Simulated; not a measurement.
**Run report: C₄H₉LiN₂, single-point calculation**

System: C₄H₉LiN₂.
Method: RKS RPBE-d3bjatm/STO-3G.

The geometry comes from this level: PBE0-D4/def2-TZVP.

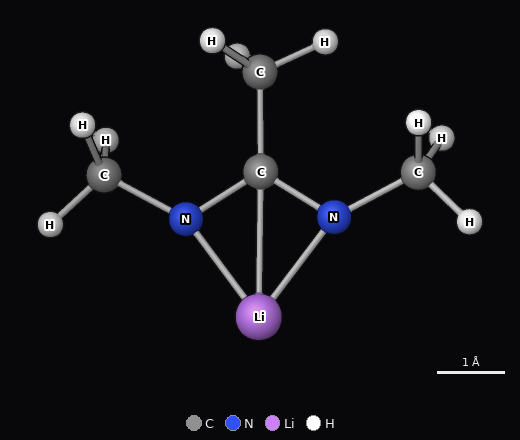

The structure as given in the input (ball-and-stick view, seen at a tilt). Sticks mark near contacts.

**Summary**

- outcome: converged
- total energy: −7389.9288 eV
- mean-field energy: −7388.2519 eV
- dispersion energy: −1.6770 eV
- SCF solution under orbital rotations: stable
- hardware: 4 threads of Intel Xeon @ 2.50GHz, 15 GiB of memory available, shared host
- wall time: 0.85 s (CPU time 2.8 s)
- peak memory: 0.59 GiB

**Input file**
```yaml
crystal:
  periodic: [false, false, false]
  atoms:
    - {symbol: C, position_ang: [0.265632, -0.360667, 1.147907]}
    - {symbol: C, position_ang: [-0.064313, 0.082978, -0.252763]}
    - {symbol: N, position_ang: [0.597952, -0.415614, -1.291855]}
    - {symbol: C, position_ang: [1.633938, -1.381039, -1.080205]}
    - {symbol: Li, position_ang: [-0.510631, 0.694998, -2.307047]}
    - {symbol: N, position_ang: [-1.010813, 0.972812, -0.524691]}
    - {symbol: C, position_ang: [-1.784620, 1.570489, 0.523227]}
    - {symbol: H, position_ang: [0.121018, -1.440076, 1.242587]}
    - {symbol: H, position_ang: [-0.342712, 0.137745, 1.898779]}
    - {symbol: H, position_ang: [1.318713, -0.164544, 1.365122]}
    - {symbol: H, position_ang: [2.057112, -1.674504, -2.043526]}
    - {symbol: H, position_ang: [1.283613, -2.305860, -0.595023]}
    - {symbol: H, position_ang: [2.470566, -1.004533, -0.470473]}
    - {symbol: H, position_ang: [-2.372103, 0.846164, 1.107973]}
    - {symbol: H, position_ang: [-1.184539, 2.151137, 1.240476]}
    - {symbol: H, position_ang: [-2.501709, 2.267918, 0.083812]}
basis:
  gaussian: {orbitals: STO-3G}
hamiltonian: {xc: {name: RPBE}, dispersion: d3bjatm}
```

Launched with:
```bash
dft run in.yaml --threads 4 --pin off --events-out ev --progress --plain --max-ram 11315MiB
```

**Output**
```
Functional definition: RPBE
  name "RPBE"
  cite "Hammer, Hansen & Nørskov, Phys. Rev. B 59, 7413 (1999) doi:10.1103/PhysRevB.59.7413"
  cite "Perdew, Burke & Ernzerhof, Phys. Rev. Lett. 77, 3865 (1996) doi:10.1103/PhysRevLett.77.3865"
  parameter kappa = 0.804
  parameter beta = 0.06672455060314922
  exchange = rpbe_x(kappa = kappa, mu = beta*pi^2/3)
  correlation = pbe_c(beta = beta)
617 factors; integrals over basis functions are off by at most 3.3e-4 eV
mean field evaluation 1: about -7386.2372 eV, gradient 2.8e1 eV
mean field evaluation 2: about -7355.2239 eV, gradient 8.1e1 eV
mean field evaluation 4: about -7388.3058 eV, gradient 4.8e0 eV
mean field evaluation 8: about -7388.2502 eV, gradient 7.1e-1 eV
mean field evaluation 16: about -7388.2518 eV, gradient 2.4e-5 eV
mean field -7388.25184712 eV, -271.5132474447 hartree, gradient 2.4e-5 eV, S^2 0.000000; 0 other end points of the search recorded, 0 dependent functions left out
reference -7388.25189179 eV, -271.5132490863 hartree; 25, 25 occupied and 19, 19 virtual orbitals, 617 factors
Total energy: -7389.92884323 eV, -271.5748759151 hartree
```
